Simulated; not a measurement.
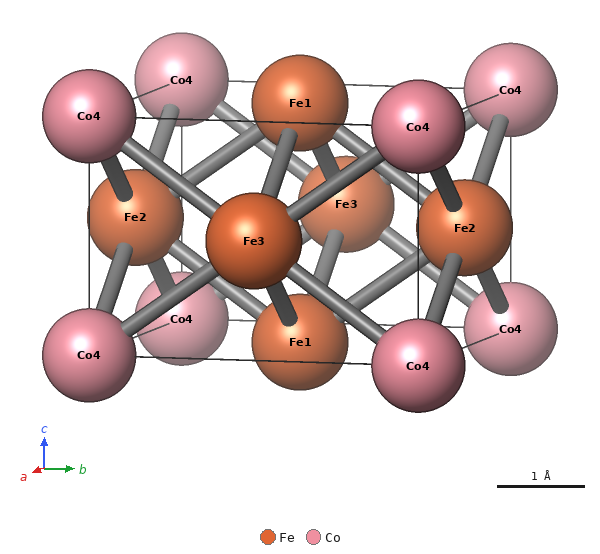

The starting structure (ball-and-stick view of the cell of the calculation, seen slightly off an axis; atoms are numbered from 1 in the order of the input). An atom can appear more than once, as a periodic image. Near neighbours in the periodic cell (some may lie outside the picture): Fe has 8 Fe at 2.43 Å; Fe has 4 Co at 2.43 Å and 4 Fe at 2.43 Å; Co has 8 Fe at 2.43 Å.

## Run report: Fe₃Co, geometry relaxation (part 1 of 2)

System: Fe₃Co (P4/mmm, 4 atoms in the cell).
Method: DFT PBEsol, scalar-relativistic, plane waves, PAW, spin-polarised.

The structure derives from a Materials Project entry. It belongs to a series of runs on one base structure; here: cell and atoms relaxed tightly for response. Figures and captions count atoms from 1; the log counts them from 0 in places.

**Output**
```
Engine: dft, aarch64-unknown-linux-gnu
Pseudopotentials: kind: paw
Pseudopotential: Fe, paw, valence charge 16, recommended cutoff 420 eV (normal), Fe.paw
Pseudopotential: Co, paw, valence charge 17, recommended cutoff 420 eV (normal), Co.paw
Functional definition: PBEsol
  exchange = pbesol_x
  correlation = pbesol_c
Crystal: 4 atoms, lattice volume = 43.932 Å³
Basis set: ecut = 420 eV, 865 PW (Γ), exchange–correlation on 54×54×40 points (8 copies of the dense FFT grid, shifted against one another)
Bands: 46, of which v1, the nominal top of the filled ones, is band 33 counted from 1 (32 counted from 0)
Symmetry: 16 space group operations
Space group: P4/mmm (ITA 123), of the structure as read, at distance tolerance 3.5e-5 Å
Magnetic group: BNS 123.339 (UNI 999), of the structure as read, at distance tolerance 3.5e-5 Å
k-points: 189 of 1600
Non-local potential: Fe, projectors of the file, l = 0: 3, l = 1: 2, l = 2: 3, l = 3: 1
Non-local potential: Co, projectors of the file, l = 0: 3, l = 1: 2, l = 2: 3, l = 3: 1
PAW form: soft (Blöchl's): semilocal exchange-correlation on the pseudo side does not see the compensation charge
PAW frozen core: Fe, regenerated for the run's functional, and the local potential with it (the file was generated under x = pbe(κ = 0.804, μ = 0.2195149727645171), c = pbe(β = 0.06672455060314922))
PAW frozen core: Co, regenerated for the run's functional, and the local potential with it (the file was generated under x = pbe(κ = 0.804, μ = 0.2195149727645171), c = pbe(β = 0.06672455060314922))
PAW one-centre angular grid: Fe, 590 points (default); XC on 64 Gauss nodes
PAW one-centre angular grid: Co, 590 points (default); XC on 64 Gauss nodes
Initial density: superposition of atomic densities (chi_scale 0.1, normalization cell)
Starting moments: Σ|m| = 10.05 μB on 4 of 4 sites
Initial wavefunctions: pseudopotential atomic-orbital guess
Functional: x = pbesol(κ = 0.804, μ = 0.12345679012345678), c = pbesol(β = 0.046)
SCF iter   1: F=—  HF=-18439.665817 eV  |F-HF|=—  |Δ(HF+E_count)|=         —  Δρ=9.52e-2 (↑6.32e-2 ↓9.52e-2)  dr2=6.37e0  dr2_m=3.18e-1  M=9.118 μB ∫|m|=9.248 μB  β_m=0.30  ethr=3.10e-3  ⟨swp⟩=5.2  Hψ=54749  notcnv=0  defer=164
Mixer restart at iter 1: flushing history
preconditioner: auto → Kerker (q_TF=auto, 2.912 Å⁻¹)  [metal: Δε(μ)=0.002 eV  Ē_g=8.917 eV  σ=0.200 eV  W_gap=0.01  n_scr=18 (ndim 8)  ℏωp=32.2 eV  f_vac=0.000  D(μ)=2.89/eV (n_scr^D=30)]
spin=Collinear: Kerker preconditioning applied to the charge; magnetization (m = ρ↑ − ρ↓) channel mixes plain (no charge-response kernel on spin).
SCF iter   2: F=—  HF=-18437.563094 eV  |F-HF|=—  |Δ(HF+E_count)|=    2.10e0  Δρ=4.69e-2 (↑1.48e-2 ↓4.69e-2)  dr2=7.85e-1  dr2_m=2.41e-1  M=9.205 μB ∫|m|=9.399 μB  β_m=0.38  ethr=3.10e-3  ⟨swp⟩=2.4  Hψ=29799  notcnv=0  defer=1697
SCF iter   3: F=—  HF=-18438.488419 eV  |F-HF|=—  |Δ(HF+E_count)|=   9.25e-1  Δρ=1.69e-2 (↑1.69e-2 ↓1.67e-2)  dr2=3.23e-2  dr2_m=9.27e-2  M=9.172 μB ∫|m|=9.456 μB  β_m=0.59  ethr=1.21e-3  ⟨swp⟩=2.1  Hψ=22361  notcnv=0  defer=1698
SCF iter   4: F=—  HF=-18439.487562 eV  |F-HF|=—  |Δ(HF+E_count)|=         —  Δρ=1.41e-2 (↑1.21e-2 ↓1.41e-2)  dr2=1.52e-1  dr2_m=1.11e-2  M=9.055 μB ∫|m|=9.425 μB  β_m=0.59  ethr=4.96e-5  ⟨swp⟩=2.1  Hψ=33846  notcnv=0  defer=1714
Mixer restart at iter 4: flushing history
SCF iter   5: F=—  HF=-18439.622826 eV  |F-HF|=—  |Δ(HF+E_count)|=   1.35e-1  Δρ=7.00e-3 (↑7.00e-3 ↓3.78e-3)  dr2=2.40e-2  dr2_m=2.21e-3  M=9.026 μB ∫|m|=9.418 μB  β_m=0.58  ethr=4.96e-5  ⟨swp⟩=2.0  Hψ=34630  notcnv=0  defer=1692
SCF iter   6: F=—  HF=-18439.635657 eV  |F-HF|=—  |Δ(HF+E_count)|=   1.28e-2  Δρ=5.56e-3 (↑3.75e-3 ↓5.56e-3)  dr2=2.61e-2  dr2_m=1.10e-3  M=9.010 μB ∫|m|=9.411 μB  β_m=0.65  ethr=3.69e-5  ⟨swp⟩=2.0  Hψ=33479  notcnv=0  defer=1691
SCF iter   7: F=—  HF=-18439.643340 eV  |F-HF|=—  |Δ(HF+E_count)|=   7.68e-3  Δρ=1.57e-3 (↑1.19e-3 ↓1.57e-3)  dr2=1.46e-3  dr2_m=1.02e-4  M=8.994 μB ∫|m|=9.410 μB  β_m=0.71  ethr=3.69e-5  ⟨swp⟩=2.0  Hψ=30300  notcnv=0  defer=1679
SCF iter   8: F=—  HF=-18439.644346 eV  |F-HF|=—  |Δ(HF+E_count)|=   1.01e-3  Δρ=1.57e-3 (↑1.51e-3 ↓1.57e-3)  dr2=1.51e-3  dr2_m=2.31e-4  M=8.987 μB ∫|m|=9.402 μB  β_m=0.71  ethr=2.25e-6  ⟨swp⟩=2.0  Hψ=29996  notcnv=0  defer=1679
SCF iter   9: F=—  HF=-18439.644273 eV  |F-HF|=—  |Δ(HF+E_count)|=   7.33e-5  Δρ=6.09e-4 (↑6.09e-4 ↓3.04e-4)  dr2=2.51e-4  dr2_m=2.81e-5  M=8.995 μB ∫|m|=9.409 μB  β_m=0.77  ethr=2.25e-6  ⟨swp⟩=2.0  Hψ=29759  notcnv=0  defer=1685
SCF iter  10: F=—  HF=-18439.644404 eV  |F-HF|=—  |Δ(HF+E_count)|=   1.31e-4  Δρ=2.75e-4 (↑2.75e-4 ↓1.95e-4)  dr2=6.28e-5  dr2_m=3.11e-6  M=8.992 μB ∫|m|=9.407 μB  β_m=0.72  ethr=3.86e-7  ⟨swp⟩=2.1  Hψ=21636  notcnv=0  defer=1685
SCF iter  11: F=—  HF=-18439.644401 eV  |F-HF|=—  |Δ(HF+E_count)|=   2.65e-6  Δρ=1.33e-4 (↑1.19e-4 ↓1.33e-4)  dr2=1.36e-5  dr2_m=8.02e-7  M=8.991 μB ∫|m|=9.406 μB  β_m=0.65  ethr=9.66e-8  ⟨swp⟩=2.0  Hψ=26720  notcnv=0  defer=1685
SCF iter  12: F=—  HF=-18439.644406 eV  |F-HF|=—  |Δ(HF+E_count)|=   4.77e-6  Δρ=9.01e-5 (↑5.06e-5 ↓9.01e-5)  dr2=4.56e-6  dr2_m=3.90e-7  M=8.991 μB ∫|m|=9.406 μB  β_m=0.83  ethr=2.10e-8  ⟨swp⟩=2.2  Hψ=23140  notcnv=0  defer=1685
SCF iter  13: F=—  HF=-18439.644407 eV  |F-HF|=—  |Δ(HF+E_count)|=   8.02e-7  Δρ=2.24e-5 (↑1.93e-5 ↓2.24e-5)  dr2=4.30e-7  dr2_m=4.06e-8  M=8.991 μB ∫|m|=9.406 μB  β_m=0.89  ethr=7.02e-9  ⟨swp⟩=2.2  Hψ=23776  notcnv=0  defer=1685
SCF iter  14: F=—  HF=-18439.644407 eV  |F-HF|=—  |Δ(HF+E_count)|=   6.26e-8  Δρ=4.84e-6 (↑4.00e-6 ↓4.84e-6)  dr2=2.08e-8  dr2_m=1.80e-9  M=8.991 μB ∫|m|=9.406 μB  β_m=0.95  ethr=6.61e-10  ⟨swp⟩=2.0  Hψ=25332  notcnv=0  defer=1685
SCF iter  15: F=-18439.644407 eV  HF=-18439.644407 eV  |F-HF|=7.74e-9  |Δ(HF+E_count)|=  1.64e-10  Δρ=3.05e-6 (↑1.41e-6 ↓3.05e-6)  dr2=7.98e-9  dr2_m=4.18e-10  M=8.991 μB ∫|m|=9.406 μB  ethr=3.20e-11  ⟨swp⟩=7.1  Hψ=72189  notcnv=0
SCF 1 converged in 15 iterations: F = -18439.644407 eV  dr2 = 7.98e-9
  greatest PAW one-centre occupation: 1.002 electrons in one spin orbital (limit 2), on the Fe atom at site 1 (counted from 0), in its partial waves of l = 1
relax step   1: F+E_penalty+E_count = -18439.64440700 eV  Δ(F+E_penalty+E_count) = +0.000e0 eV  max|allowed force component| = 2.815e-28 eV/Å  Δτ_max = 0.0000 Å  P = +0.031 GPa  Ω = 43.932 Å³  (15 SCF iters, dr2 threshold 1.00e-7 eV, accepted)
Crystal: 4 atoms, lattice volume = 43.936 Å³
Initial density: handed on by an earlier stage of this run
Starting moments: Σ|m| = 10.05 μB on 4 of 4 sites; this step starts from the density that it was given
Initial wavefunctions: those handed on with the density
iter 1 solved again at ethr=6.44e-10 eV; its pass at ethr=3.10e-3 eV (dr2=4.19e-7 eV) is discarded
SCF iter   1: F=—  HF=-18439.644411 eV  |F-HF|=—  |Δ(HF+E_count)|=         —  Δρ=3.69e-5 (↑3.69e-5 ↓3.24e-5)  dr2=4.30e-7  dr2_m=3.22e-7  M=8.991 μB ∫|m|=9.407 μB  β_m=0.65  ethr=6.44e-10  ⟨swp⟩=3.1  Hψ=79490  notcnv=0
preconditioner: auto → none  [metal: Δε(μ)=0.003 eV  Ē_g=9.097 eV  σ=0.200 eV  W_gap=0.01  n_scr=4 (ndim 8)  ℏωp=32.2 eV  f_vac=0.000  D(μ)=2.48/eV (n_scr^D=30)]
SCF iter   2: F=—  HF=-18439.644411 eV  |F-HF|=—  |Δ(HF+E_count)|=   3.61e-8  Δρ=2.65e-5 (↑2.65e-5 ↓1.85e-5)  dr2=4.04e-7  dr2_m=4.12e-8  M=8.991 μB ∫|m|=9.406 μB  β_m=0.39  ethr=6.44e-10  ⟨swp⟩=2.0  Hψ=28809  notcnv=0
SCF iter   3: F=—  HF=-18439.644411 eV  |F-HF|=—  |Δ(HF+E_count)|=   8.22e-8  Δρ=1.18e-5 (↑8.25e-6 ↓1.18e-5)  dr2=1.26e-8  dr2_m=3.47e-8  M=8.991 μB ∫|m|=9.407 μB  β_m=0.50  ethr=6.21e-10  ⟨swp⟩=2.2  Hψ=25727  notcnv=0
SCF iter   4: F=—  HF=-18439.644411 eV  |F-HF|=—  |Δ(HF+E_count)|=   4.79e-8  Δρ=3.33e-6 (↑2.55e-6 ↓3.33e-6)  dr2=5.40e-9  dr2_m=1.67e-9  M=8.991 μB ∫|m|=9.407 μB  β_m=0.55  ethr=1.94e-11  ⟨swp⟩=2.6  Hψ=28597  notcnv=0
SCF iter   5: F=—  HF=-18439.644411 eV  |F-HF|=—  |Δ(HF+E_count)|=   1.12e-8  Δρ=1.71e-6 (↑1.60e-6 ↓1.71e-6)  dr2=2.44e-9  dr2_m=3.59e-10  M=8.991 μB ∫|m|=9.407 μB  β_m=0.59  ethr=8.31e-12  ⟨swp⟩=2.5  Hψ=28493  notcnv=0
SCF iter   6: F=-18439.644411 eV  HF=-18439.644411 eV  |F-HF|=2.78e-9  |Δ(HF+E_count)|=   9.66e-9  Δρ=2.25e-6 (↑1.26e-6 ↓2.25e-6)  dr2=3.45e-9  dr2_m=2.57e-10  M=8.991 μB ∫|m|=9.407 μB  ethr=3.76e-12  ⟨swp⟩=2.0  Hψ=47823  notcnv=0
SCF 2 converged in 6 iterations: F = -18439.644411 eV  dr2 = 3.45e-9
relax step   2: F+E_penalty+E_count = -18439.64441058 eV  Δ(F+E_penalty+E_count) = -3.577e-6 eV  max|allowed force component| = 1.302e-29 eV/Å  Δτ_max = 0.0000 Å  P = +0.013 GPa  Ω = 43.936 Å³  energy of the carried Pulay correction = -3.055e-6 eV  (6 SCF iters, dr2 threshold 2.85e-8 eV, accepted)
Crystal: 4 atoms, lattice volume = 43.938 Å³
iter 1 solved again at ethr=3.69e-10 eV; its pass at ethr=3.10e-3 eV (dr2=2.40e-7 eV) is discarded
SCF iter   1: F=—  HF=-18439.644411 eV  |F-HF|=—  |Δ(HF+E_count)|=         —  Δρ=3.00e-5 (↑2.72e-5 ↓3.00e-5)  dr2=2.44e-7  dr2_m=2.30e-7  M=8.992 μB ∫|m|=9.407 μB  β_m=0.65  ethr=3.69e-10  ⟨swp⟩=3.0  Hψ=81231  notcnv=0
SCF iter   2: F=—  HF=-18439.644411 eV  |F-HF|=—  |Δ(HF+E_count)|=   5.15e-8  Δρ=1.87e-5 (↑1.87e-5 ↓1.47e-5)  dr2=1.95e-7  dr2_m=3.15e-8  M=8.991 μB ∫|m|=9.407 μB  β_m=0.43  ethr=3.69e-10  ⟨swp⟩=2.0  Hψ=28604  notcnv=0
SCF iter   3: F=—  HF=-18439.644411 eV  |F-HF|=—  |Δ(HF+E_count)|=   2.40e-8  Δρ=9.25e-6 (↑7.42e-6 ↓9.25e-6)  dr2=1.18e-8  dr2_m=2.21e-8  M=8.992 μB ∫|m|=9.407 μB  β_m=0.48  ethr=3.00e-10  ⟨swp⟩=2.0  Hψ=24999  notcnv=0
SCF iter   4: F=—  HF=-18439.644411 eV  |F-HF|=—  |Δ(HF+E_count)|=   1.95e-8  Δρ=3.51e-6 (↑2.17e-6 ↓3.51e-6)  dr2=1.79e-9  dr2_m=2.61e-9  M=8.992 μB ∫|m|=9.407 μB  β_m=0.57  ethr=1.81e-11  ⟨swp⟩=2.3  Hψ=25599  notcnv=0
SCF iter   5: F=—  HF=-18439.644411 eV  |F-HF|=—  |Δ(HF+E_count)|=   9.01e-9  Δρ=1.57e-6 (↑1.57e-6 ↓1.49e-6)  dr2=1.76e-9  dr2_m=3.70e-10  M=8.992 μB ∫|m|=9.407 μB  β_m=0.53  ethr=2.75e-12  ⟨swp⟩=2.0  Hψ=27848  notcnv=0
SCF iter   6: F=-18439.644411 eV  HF=-18439.644411 eV  |F-HF|=1.95e-9  |Δ(HF+E_count)|=   5.10e-9  Δρ=2.07e-6 (↑9.83e-7 ↓2.07e-6)  dr2=2.48e-9  dr2_m=2.87e-10  M=8.992 μB ∫|m|=9.407 μB  ethr=2.71e-12  ⟨swp⟩=2.1  Hψ=51334  notcnv=0
SCF 3 converged in 6 iterations: F = -18439.644411 eV  dr2 = 2.48e-9
relax step   3: F+E_penalty+E_count = -18439.64441056 eV  Δ(F+E_penalty+E_count) = +1.411e-8 eV  max|allowed force component| = 2.386e-29 eV/Å  Δτ_max = 0.0000 Å  P = +0.001 GPa  Ω = 43.938 Å³  energy of the carried Pulay correction = -5.098e-6 eV  (6 SCF iters, dr2 threshold 6.18e-9 eV, accepted)
Initial wavefunctions: pseudopotential atomic-orbital guess (no wavefunctions were taken with the density)
iter 1 solved again at ethr=3.61e-9 eV; its pass at ethr=3.10e-3 eV (dr2=2.35e-6 eV) is discarded
SCF iter   1: F=—  HF=-18439.644414 eV  |F-HF|=—  |Δ(HF+E_count)|=         —  Δρ=1.22e-6 (↑1.22e-6 ↓1.07e-6)  dr2=3.51e-10  dr2_m=1.63e-10  M=8.992 μB ∫|m|=9.407 μB  β_m=0.65  ethr=3.61e-9  ⟨swp⟩=4.2  Hψ=118543  notcnv=0
SCF iter   2: F=—  HF=-18439.644414 eV  |F-HF|=—  |Δ(HF+E_count)|=   1.26e-7  Δρ=4.82e-7 (↑4.82e-7 ↓4.33e-7)  dr2=1.08e-10  dr2_m=3.37e-11  M=8.992 μB ∫|m|=9.407 μB  β_m=0.64  ethr=1.00e-12  ⟨swp⟩=2.6  Hψ=32693  notcnv=0
SCF iter   3: F=—  HF=-18439.644414 eV  |F-HF|=—  |Δ(HF+E_count)|=  3.53e-10  Δρ=5.45e-7 (↑5.45e-7 ↓2.14e-7)  dr2=1.09e-10  dr2_m=3.34e-11  M=8.992 μB ∫|m|=9.407 μB  β_m=0.52  ethr=1.00e-12  ⟨swp⟩=2.1  Hψ=23171  notcnv=0
SCF iter   4: F=—  HF=-18439.644414 eV  |F-HF|=—  |Δ(HF+E_count)|=  1.46e-11  Δρ=1.48e-7 (↑1.23e-7 ↓1.48e-7)  dr2=5.54e-12  dr2_m=5.32e-12  M=8.992 μB ∫|m|=9.407 μB  β_m=0.67  ethr=1.00e-12  ⟨swp⟩=1.3  Hψ=17618  notcnv=0
SCF iter   5: F=—  HF=-18439.644414 eV  |F-HF|=—  |Δ(HF+E_count)|=  5.82e-11  Δρ=1.10e-7 (↑7.21e-8 ↓1.10e-7)  dr2=7.15e-12  dr2_m=8.16e-13  M=8.992 μB ∫|m|=9.407 μB  β_m=0.68  ethr=1.00e-12  ⟨swp⟩=1.0  Hψ=17388  notcnv=0
SCF iter   6: F=—  HF=-18439.644414 eV  |F-HF|=—  |Δ(HF+E_count)|=  1.09e-11  Δρ=7.57e-8 (↑7.57e-8 ↓3.56e-8)  dr2=3.16e-12  dr2_m=2.74e-13  M=8.992 μB ∫|m|=9.407 μB  β_m=0.59  ethr=1.00e-12  ⟨swp⟩=1.0  Hψ=17388  notcnv=0
SCF iter   7: F=—  HF=-18439.644414 eV  |F-HF|=—  |Δ(HF+E_count)|=    0.00e0  Δρ=1.76e-8 (↑1.30e-8 ↓1.76e-8)  dr2=1.08e-13  dr2_m=6.26e-14  M=8.992 μB ∫|m|=9.407 μB  β_m=0.73  ethr=1.00e-12  ⟨swp⟩=1.0  Hψ=17388  notcnv=0
SCF iter   8: F=-18439.644414 eV  HF=-18439.644414 eV  |F-HF|=0.00e0  |Δ(HF+E_count)|=  3.64e-12  Δρ=4.08e-8 (↑1.04e-8 ↓4.08e-8)  dr2=5.70e-13  dr2_m=2.55e-13  M=8.992 μB ∫|m|=9.407 μB  ethr=1.00e-12  ⟨swp⟩=3.3  Hψ=59122  notcnv=0
SCF 4 converged in 8 iterations: F = -18439.644414 eV  dr2 = 5.70e-13
relax step   4: F+E_penalty+E_count = -18439.64441400 eV  Δ(F+E_penalty+E_count) = -3.438e-6 eV  max|allowed force component| = 4.753e-29 eV/Å  Δτ_max = 0.0000 Å  P = +0.001 GPa  Ω = 43.938 Å³  stress off target by 2.08e-3 GPa  SCF on the basis re-selected at this cell (its energy is not comparable with the rows above)  (8 SCF iters)
```

The PBEsol cell relaxation behind this (4 atoms in its input) took 1.8 min of wall time on 2 threads of Arm Neoverse V2, with a peak memory of 0.83 GiB. The command was `dft run input.yaml --threads 2 --pin off --max-ram 6144MiB --backend cpu --events-out ev --progress --plain --runs-dir out`. The host was shared, and the program was a development build.
